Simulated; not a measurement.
# Polarisability and absorbance of two-dimensional MgCl2 (model structure), part 2 of 2

A sheet has no bulk dielectric constant, so the results for MgCl2 (model structure) are given per area. The cell was made here by substitution or stacking, whether or not such a phase is known.

DFT, PBE, plane-wave PAW, default files, scalar-relativistic, independent-particle optical response without local fields.

So far: Starting point; Relaxation.

### 3. Ground state and bands

The self-consistent density comes first; it also tells whether there is a gap, which decides the occupations and the need for a Drude term.

This step: DFT, PBE, plane-wave PAW, default files, scalar-relativistic, ground state.

The cell differs from the one that the last finished run ended in (c 29.191 → 17.750 Å).

The input, input.yaml:

```yaml
crystal:
  lattice:
    - [3.6720300711, 0.0867546817, 0.0]
    - [1.7583638463, 3.2248236853, 0.0]
    - [0.0, 0.0, 17.75]
  atoms:
    - { symbol: Cl, position: [0.0132225953, 0.0132225953, 0.577352183] }
    - { symbol: Cl, position: [0.3465267113, 0.3465267113, 0.422647817] }
    - { symbol: Mg, position: [0.6798746533, 0.6798746533, 0.5] }
kpoints:
  mp_grid: { grid: [8, 8, 1] }
  band_path:
    path:
      - [0.0, 0.0, 0.0]
      - [0.33348382, -0.33348382, 0.0]
      - [0.66651618, 0.33348382, 0.0]
      - [0.5, 0.5, 0.0]
      - [0.0, 0.0, 0.0]
    npoints: 15
scf:
  occupations: { method: fermi_dirac, width: 0.05 }
  n_extra_bands: 7
hamiltonian:
  xc: pbe
  pseudopotentials: { kind: paw }
output:
  forces: true
  stress: true
  populations: true
  write_bands: true
  write_density: true
  write_potential: true
  elf: true
  volumetric_format: npy
```

Run with:

```bash
> dft run input.yaml --threads 4 --pin off --max-ram 8192MiB --backend cpu --events-out ev --progress --plain --runs-dir out
```

Numbers of over 12 decimals in the logs are rounded to 6 here.

What it wrote:

```text
[...]
Crystal: 3 atoms, lattice volume = 207.482 Å³
Basis set: ecut = 420 eV, 4051 PW (Γ), exchange–correlation on 50×50×240 points (8 copies of the dense FFT grid, shifted against one another)
Bands: 19, of which v1, the nominal top of the filled ones, is band 12 counted from 1 (11 counted from 0)
Symmetry: 4 space group operations
[...]
k-points: 21 of 64
[...]
SCF iter   1: F=—  HF=-4088.405777 eV  |F-HF|=—  |Δ(HF+E_count)|=         —  Δρ=4.53e-4  dr2=1.56e-3  ethr=1.77e-3  ⟨swp⟩=9.4  Hψ=2682  notcnv=0  defer=3
[...]
SCF iter   6: F=-4088.406744 eV  HF=-4088.406744 eV  |F-HF|=4.55e-9  |Δ(HF+E_count)|=   1.28e-6  Δρ=3.52e-6  dr2=5.05e-8  ethr=4.17e-10  ⟨swp⟩=17.9  Hψ=3421  notcnv=0
SCF 1 converged in 6 iterations: F = -4088.406744 eV  dr2 = 5.05e-8
[...]
NSCF: frozen V_eff on 61 k-points
SCF converged after 6 iterations
Free energy (F): -4088.406744 eV
[...]
Internal energy: -4088.406744 eV  (E = F + TS)
E sigma→0 (E₀):  -4088.406744 eV
Fermi energy:    -1.969413 eV
[...]
--- Forces (eV/Å), atoms counted from 1 ---
  atom   1  Cl    -0.00007981    -0.00004867     0.00005965
  atom   2  Cl     0.00007981     0.00004867    -0.00005965
  atom   3  Mg     0.00000000     0.00000000    -0.00000000
  max |Σ_I F_I| component: 4.04e-28 eV/Å
--- Stress (GPa, compression-positive) ---
        0.004405       0.006456      -0.000166
        0.006456      -0.002246      -0.000101
       -0.000166      -0.000101       0.000050
  P = ⅓ Tr σ = 0.0007 GPa (0.007 kbar)
--- Band table (eV; the first three rows and the last of 21) ---
  k-point 0: bands = [... 8 lower, -5.3793, -5.2353, -5.0155, -5.0126, 0.9644, 2.1998, 3.0981, 3.1051, ... 3 higher]
  k-point 1: bands = [... 8 lower, -5.4957, -5.3785, -5.1121, -5.0535, 1.4647, 2.6608, 3.2849, 3.3226, ... 3 higher]
  k-point 2: bands = [... 8 lower, -5.9358, -5.7359, -5.1703, -5.1216, 2.2861, 2.9844, 3.6337, 4.0082, ... 3 higher]
  k-point 20: bands = [... 8 lower, -6.0282, -5.8744, -5.3732, -5.3523, 1.9075, 3.0713, 3.6784, 5.2016, ... 3 higher]
--- Löwdin populations: 3 sites ---
  site symbol       q [e]
     0     Cl      7.6669
     1     Cl      7.6669
     2     Mg      8.5048
  spilling = 0.006730 (of n_electrons = 24.000000)
```

The job ended after 0.87 s (4 threads of AMD EPYC 9R45, shared host; peak memory 0.61 GiB; 3 s of CPU time).

Read-outs, printed or worked out from the files:

- free energy: -4088.4067 eV
- Fermi energy: -1.969 eV
- gap by band count: 5.977 eV
- electrons: 24
- symmetry operations: 4
- gap on the k-mesh: 5.977 eV
- gap on the path: 5.977 eV
- least direct gap on the path: 5.977 eV

There is a gap, 5.98 eV on the path, so no carriers' term is needed.

The electronic bands at the labelled points (eV, zero at the Fermi level; v1 is the highest filled band, c1 the lowest empty one):

```tsv
point	v4	v3	v2	v1	c1	c2	c3	c4
Γ	-3.41	-3.27	-3.05	-3.04	2.93	4.17	5.07	5.07
X	-5.14	-4.44	-3.44	-3.44	4.88	6.53	6.53	7.39
A1	-5.14	-4.44	-3.44	-3.44	4.88	6.53	6.53	7.39
Y	-4.06	-3.90	-3.40	-3.38	3.88	5.04	5.65	7.17
Γ	-3.41	-3.27	-3.05	-3.04	2.93	4.17	5.07	5.07
```

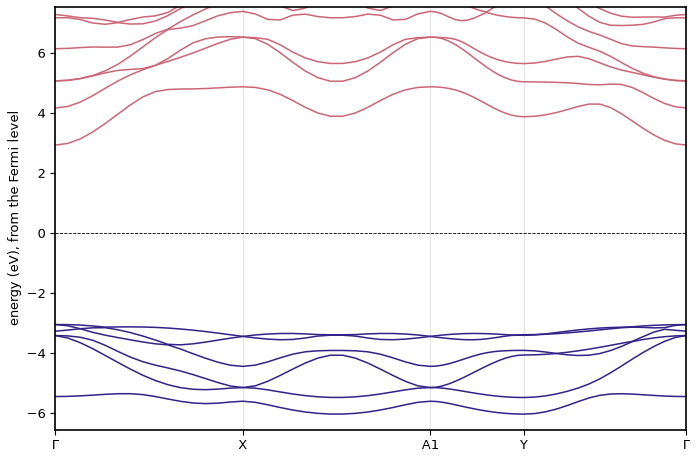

Electronic bands along the path; lines of filled and empty bands in two colours.

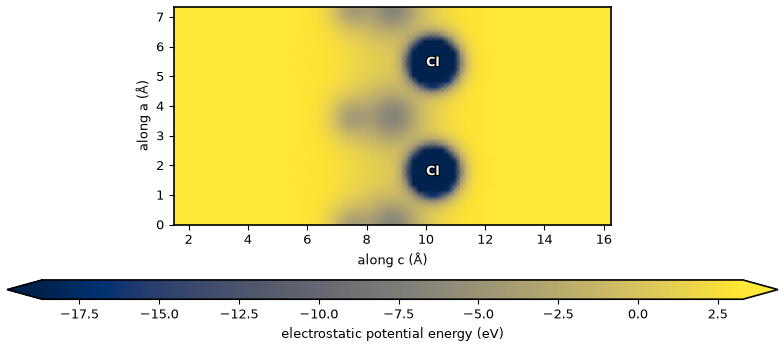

Electrostatic potential energy in the ca plane at fractional y = 0.013, with atoms of Cl within 0.2 Å of it. With pseudopotentials it is smooth inside the atoms' cores, unlike the true potential. The map starts off the cell's origin, so that atoms lie inside it. The far vacuum is left out of the map.

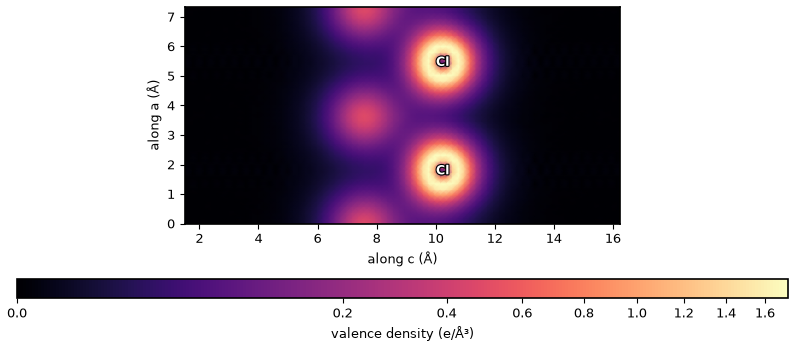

Valence density in the ca plane at fractional y = 0.013, with atoms of Cl within 0.2 Å of it. It is the smooth field of the valence electrons, not physical close to the nuclei. The map starts off the cell's origin, so that atoms lie inside it. The colour scale is stretched toward low values. The far vacuum is left out of the map.

### 4. Spectrum

The spectrum is a sum over vertical transitions between filled and empty bands at the fixed density, so many empty bands are needed.

This step: DFT, PBE, plane-wave PAW, default files, scalar-relativistic, independent-particle optical response without local fields.

input.yaml, the sections that differ from step 3:

```yaml
kpoints:
  mp_grid: { grid: [8, 8, 1] }
scf:
  occupations: { method: fixed }
output:
  optics:
    e_range: [0, 12]
    de: 0.05
    sigma: 0.15
    nscf_kmesh: { grid: [16, 16, 1] }
    bands: { spectra_wanted_up_to: 12 }
# crystal, hamiltonian: as in step 3
```

What it wrote:

```text
[...]
Crystal: 3 atoms, lattice volume = 207.482 Å³
Basis set: ecut = 420 eV, 4051 PW (Γ)
Bands: 16, of which v1, the nominal top of the filled ones, is band 12 counted from 1 (11 counted from 0)
Symmetry: 4 space group operations
[...]
k-points: 21 of 64
[...]
SCF iter   1: F=—  HF=-4088.406600 eV  |F-HF|=—  |Δ(HF+E_count)|=         —  Δρ=4.43e-4  dr2=1.07e-3  ethr=1.77e-3  ⟨swp⟩=5.9  Hψ=1853  notcnv=0  defer=39
[...]
SCF iter   8: F=-4088.406761 eV  HF=-4088.406761 eV  |F-HF|=1.86e-11  |Δ(HF+E_count)|=  2.14e-11  Δρ=3.58e-8  dr2=1.61e-12  ethr=1.00e-12  ⟨swp⟩=10.3  Hψ=1783  notcnv=0
SCF 1 converged in 8 iterations: F = -4088.406761 eV  dr2 = 1.61e-12
[...]
output.optics: what the bands over the 35 summed would add to eps1, eps2 and the energy-loss function is held between a lower and an upper bound (10 Lanczos steps). eps1, eps2 and their loss function (loss_summed_bands) are given on every row as the summed bands alone make them. Along an axis, on a row where the two bounds hold the loss function to about 1 % of the greater of itself and 0.5 % of |1/eps|, its cell (loss_completed) is given, with the completed eps1 and eps2 that it is formed of (a cell that is left empty reads nan in the table and null in the record). The two bounds hold it so along every axis on all 241 rows up to 12.000 eV. [rest of the remark cut]
SCF converged after 8 iterations
Free energy (F): -4088.406761 eV
[...]
Internal energy: -4088.406761 eV  (E = F + TS)
E sigma→0 (E₀):  -4088.406761 eV
Fermi energy:    -5.012835 eV
[...]
--- Band table (eV; the first three rows and the last of 21) ---
  k-point 0: bands = [... 8 lower, -5.3796, -5.2355, -5.0157, -5.0128, 0.9642, 2.1996, 3.0953, 3.0984]
  k-point 1: bands = [... 8 lower, -5.4959, -5.3787, -5.1123, -5.0537, 1.4646, 2.6609, 3.2789, 3.3207]
  k-point 2: bands = [... 8 lower, -5.9360, -5.7361, -5.1705, -5.1218, 2.2858, 2.9844, 3.6335, 4.0037]
  k-point 20: bands = [... 8 lower, -6.0284, -5.8746, -5.3734, -5.3525, 1.9072, 3.0710, 3.6782, 5.2019]
```

The job ended after 8.2 s (4 threads; peak memory 1.2 GiB; 31 s of CPU time).

This step gave:

- static polarisability along x: 1.049 Å
- onset (0.5 % absorbance, or the direct gap if higher): 5.977 eV
- strongest absorbance peak: 11.12 eV
- peak absorbance: 19.66 %
- least direct gap on the mesh: 5.977 eV
- bands summed: 35
- spectra valid up to: 16.18 eV
- program's estimate of the k-sum error in Im epsilon: 0.05 %
- electrons in the f-sum: 12.11

The absorbance of the free sheet, E ∥ x or y has structure finer than the step of the table below, so its rows give means over 0.5 eV, whole bins alone (the curve runs from 0 to 12 eV). Peaks (eV: height): 8.40: 18.1, 9.90: 15.5, 11.10: 19.6.

Table of absorbance of the free sheet, E ∥ x or y by photon energy; means over each step:

```tsv
photon energy (eV)	absorbance of the free sheet, E ∥ x or y (%)
5.0	0
5.5	0.00321
6.0	1.28
6.5	2.22
7.0	2.32
7.5	3.93
8.0	11.9
8.5	16.4
9.0	11.5
9.5	12.5
10.0	14.5
10.5	13.4
11.0	17.5
11.5	15.1
```

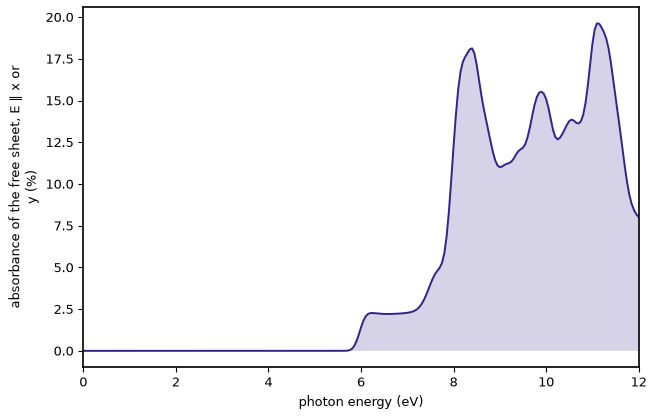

Absorbance of the free sheet, E ∥ x or y against photon energy.

The Im polarisability per area, E ∥ x or y has structure finer than the step of the table below, so its rows give means over 1 eV, whole bins alone (the curve runs from 0 to 12 eV). Peaks (eV: height): 8.3: 4.21, 9.8: 2.94, 11.1: 3.51.

The Im polarisability per area, E ∥ x or y by photon energy; means over each step:

```tsv
photon energy (eV)	Im polarisability per area, E ∥ x or y (Å)
5	0
6	0.309
7	0.577
8	2.65
9	2.52
10	2.55
11	2.87
```

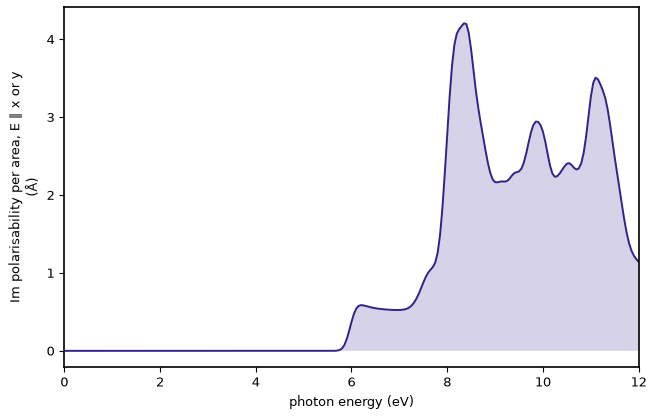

Im polarisability per area, E ∥ x or y, plotted against photon energy.

Table of Re polarisability per area, E ∥ x or y by photon energy:

```tsv
photon energy (eV)	Re polarisability per area, E ∥ x or y (Å)
0	1.05
1	1.06
2	1.10
3	1.17
4	1.29
5	1.51
6	2.21
7	2.18
8	4.00
9	0.496
10	-0.0114
11	0.189
12	-1.43
```

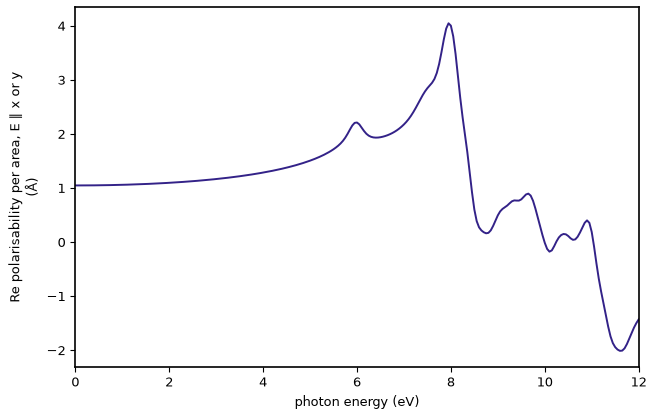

Re polarisability per area, E ∥ x or y against photon energy.

### 5. Static response with local fields

Perturbation theory gives the static response with local fields and the functional's kernel, and it needs no empty bands.

This step: DFT, PBE, plane-wave PAW, default files, scalar-relativistic, static field response by perturbation theory with local fields.

input.yaml, the sections that differ from step 4:

```yaml
crystal:
  lattice:
    - [3.6720300711, 0.0867546817, 0.0]
    - [1.7583638463, 3.2248236853, 0.0]
    - [0.0, 0.0, 17.75]
  atoms:
    - { symbol: Cl, position: [0.0132225953, 0.0132225953, 0.577352183] }
    - { symbol: Cl, position: [0.3465267113, 0.3465267113, 0.422647817] }
    - { symbol: Mg, position: [0.6798746533, 0.6798746533, 0.5] }
  periodic: [true, true, false]
dielectric: {}
# kpoints, scf, hamiltonian: as in step 4
# output: removed
```

What it wrote:

```text
[...]
Warning: crystal.symmetry: narrowed to the stabiliser of the run's FFT grids — unitary ops 4 → 2. A dielectric: run reduces its k-points by its symmetry operations and, unless it solves one direction alone, fills in the field directions that it does not solve by them, which is exact only for operations that map its FFT grids onto themselves: under any other, a row that it fills in would bear another direction's share of the grids' error, or an atom's Born charges a like atom's. Excluded: 2 operations. The run can therefore solve more perturbations, solve them on more k-points, or both, and cost more. [rest of the remark cut]
[...]
Crystal: 3 atoms, lattice volume = 342.397 Å³
Basis set: ecut = 420 eV, 6685 PW (Γ), exchange–correlation on 50×50×400 points (8 copies of the dense FFT grid, shifted against one another)
Bands: 16, of which v1, the nominal top of the filled ones, is band 12 counted from 1 (11 counted from 0)
Symmetry: 4 space group operations
k-points: 34 of 64 (irreducible under 1 space group operation, time reversal used)
[...]
SCF iter   1: F=—  HF=-4088.406092 eV  |F-HF|=—  |Δ(HF+E_count)|=         —  Δρ=3.38e-4  dr2=1.24e-3  ethr=1.77e-3  ⟨swp⟩=8.1  Hψ=3667  notcnv=0  defer=68
[...]
SCF iter   8: F=-4088.406743 eV  HF=-4088.406743 eV  |F-HF|=2.27e-12  |Δ(HF+E_count)|=  4.54e-10  Δρ=7.56e-8  dr2=1.22e-11  ethr=1.00e-12  ⟨swp⟩=16.7  Hψ=4131  notcnv=0
SCF 1 converged in 8 iterations: F = -4088.406743 eV  dr2 = 1.22e-11
[...]
DFPT response loops at Γ: preconditioner auto → none (the input reference at scf.mixing.eps_inf says where Resta's filter doesn't serve); β = 0.50; Broyden in place of MSR1
SCF converged after 8 iterations
Free energy (F): -4088.406743 eV
[...]
Internal energy: -4088.406743 eV  (E = F + TS)
E sigma→0 (E₀):  -4088.406743 eV
Fermi energy:    -8.291113 eV
[...]
--- Band table (eV; the first three rows and the last of 34) ---
  k-point 0: bands = [... 8 lower, -8.6579, -8.5138, -8.2940, -8.2911, -2.3141, -1.0803 (-1.0803°), -0.2532, -0.0922]
  k-point 1: bands = [... 8 lower, -8.7742, -8.6570, -8.3906, -8.3320, -1.8136, -0.6226 (-0.6227°), -0.0265, 0.0883]
  k-point 2: bands = [... 8 lower, -9.2143, -9.0144, -8.4488, -8.4001, -0.9924 (-0.9924°), -0.2946 (-0.2946°), 0.3432, 0.7617]
  k-point 33: bands = [... 8 lower, -9.3067, -9.1529, -8.6517, -8.6308, -1.3711, -0.2072, 0.3998, 1.9222]
  ° read free of the cell's end (the report's vacuum.weakly_bound_levels)
--- Dielectric response (ions clamped): 2 representative field directions + reference, on 34 of 64 k-points (Σ response iterations 16) ---
  ε∞ (high-frequency dielectric tensor):
        1.388383    -0.000025     0.000002
       -0.000025     1.388409     0.000001
        0.000002     0.000001     1.127396
  α∞ (the layer's polarisability for a field applied outside it; Å, Gaussian; ε∞ is over the cell's 29.292 Å):
        0.905315    -0.000059     0.000004
       -0.000059     0.905376     0.000002
        0.000004     0.000003     0.296958
  Born effective charges Z* (e; rows j = field, columns β = displacement):
    site 0:
        -1.14869    0.00025   -0.00011
         0.00025   -1.14894   -0.00007
        -0.00004   -0.00003   -0.28438
    site 1:
        -1.14869    0.00025   -0.00011
         0.00025   -1.14894   -0.00007
        -0.00004   -0.00003   -0.28438
    site 2:
         2.29737   -0.00049    0.00021
        -0.00049    2.29788    0.00013
         0.00009    0.00005    0.56876
  Z* charge neutrality: 2.027e-5 e pre-enforcement
  k-mesh period / interband length: 29.4 Å / 1.29 Å = 22.84 at k = (0.0000, 0.0000, 0.0000), direct gap 5.977 eV — 14 or more, which is no proof of convergence; an axis of the mesh has one division: compare the results on two meshes, or along an axis of vacuum in a longer cell
```

The job ended after 6.4 s (4 threads; peak memory 1.2 GiB; 24 s of CPU time).

Numbers from this step:

| Item | Value |
| --- | --- |
| static polarisability along x | 0.9053 Å |

Polarisability per area with local fields (Å):

```
 0.9053 -0.0001  0.0000
-0.0001  0.9054  0.0000
 0.0000  0.0000  0.2970
```

Diagonal elements. Born, by row:

```tsv
atom	Z*xx (e)	Z*yy (e)	Z*zz (e)
Cl1	-1.149	-1.149	-0.284
Cl2	-1.149	-1.149	-0.284
Mg3	2.297	2.298	0.569
```

The principal values of the polarisability per area with local fields are 0.2970, 0.9052 and 0.9055 Å.

### 6. Summary of results

| Quantity | Value |
| --- | --- |
| gap on the path | 5.98 eV |
| least direct gap on the path | 5.98 eV |
| static polarisability along x | 1.05 Å |
| onset (0.5 % absorbance, or the direct gap if higher) | 5.98 eV |
| strongest absorbance peak | 11.1 eV |
| peak absorbance | 19.7 % |
| static polarisability along x (static response with local fields) | 0.905 Å |

**Reading.** At this level (PBE, independent particles) the MgCl2 sheet has a static in-plane polarisability of 1.05 Å (0.91 Å with local fields) and absorbs 0.0 % of green light at normal incidence. The gap on the path is direct, 5.98 eV. Lines 0.15 eV wide carry a tail of absorption under the direct gap, past the threshold already at 5.89 eV. In the base run the highest peak of the absorbance is 19.7 % of normally incident light, at 11.12 eV (E ∥ x, up to 12 eV). With local fields and the functional's kernel the static response is 0.905 against 1.05 for independent particles (-14 %). In the base spectrum excitons and phonon-assisted transitions are missing, and so are local fields; PBE gaps are as a rule too small, which pulls the onset down and the polarisability up. In the base run ε includes the program's bounded estimate of what the bands above those summed add. In the base run the cell is 17.8 Å high, and the in-plane polarisability is (ε − 1) times that height over 4π; a run in another cell uses its own height.

[Logs are printed without paths, hosts, clocks, repeated set-up lines and the standing remarks that a program may print on its own settings, such as how far it seeks lower states.]

[Hosts, paths, dates, database ids (printed as entryN), source tags and the programs' standing remarks are cut or masked in the printed files.]
